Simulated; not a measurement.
# Which transitions make the dielectric constant of Si?

Si (space group Fd3̄m, No. 227), a = 5.427 Å. The response was computed with r²SCAN, for independent particles, on a mesh of 12 × 12 × 12 k-points with the bands interpolated in between, with Gaussian lines of 0.17 eV full width.

All transitions between bands add to the electrons' share of the dielectric constant, ε∞, each weighted by the inverse of its energy.

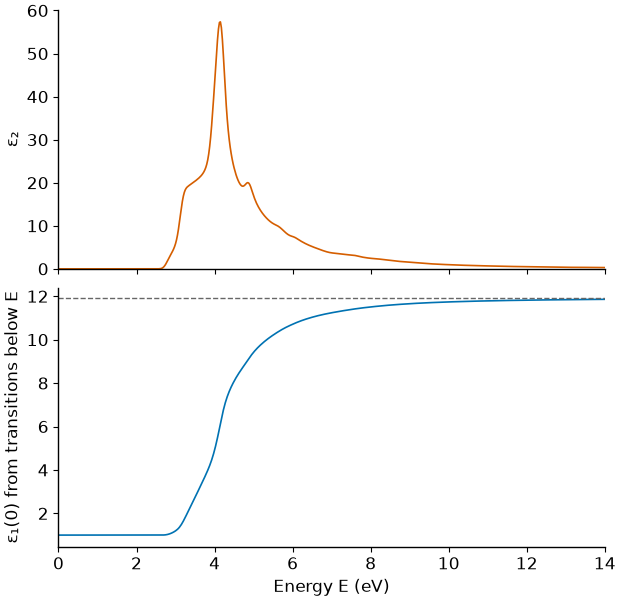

The lower curve adds up the transitions by ε₁(0) = 1 + (2/π) ∫ ε₂(E)/E dE, from zero to the energy on the axis. The dashed line marks where the run's own curve of ε₁ starts, 11.91. Half of what exceeds 1 is reached at 4.2 eV; transitions above 8 eV add 0.41. The integral ends at 11.86, within one per cent of that line. Weighted with E instead of 1/E, the same integral counts electrons: up to 14 eV it comes to 3.5 electrons an atom.

Without local fields ε∞ as a rule comes out larger than with them. The attraction between electron and hole is left out; it would move strength to lower energies. r²SCAN as a rule gives too small a gap, and with it too large a dielectric constant.

The crystal structure behind this run, an ordinary form of Si, was measured under non-ambient conditions.

Cost of the run (SCF, optical response and bands, r2SCAN, Si, 2 atoms, k-mesh 7×7×7, cutoff 500 eV, dense mesh 12×12×12): 13 s of wall time on 4 threads of Intel Xeon at 2.50GHz (Skylake/Cascade Lake), shared host.
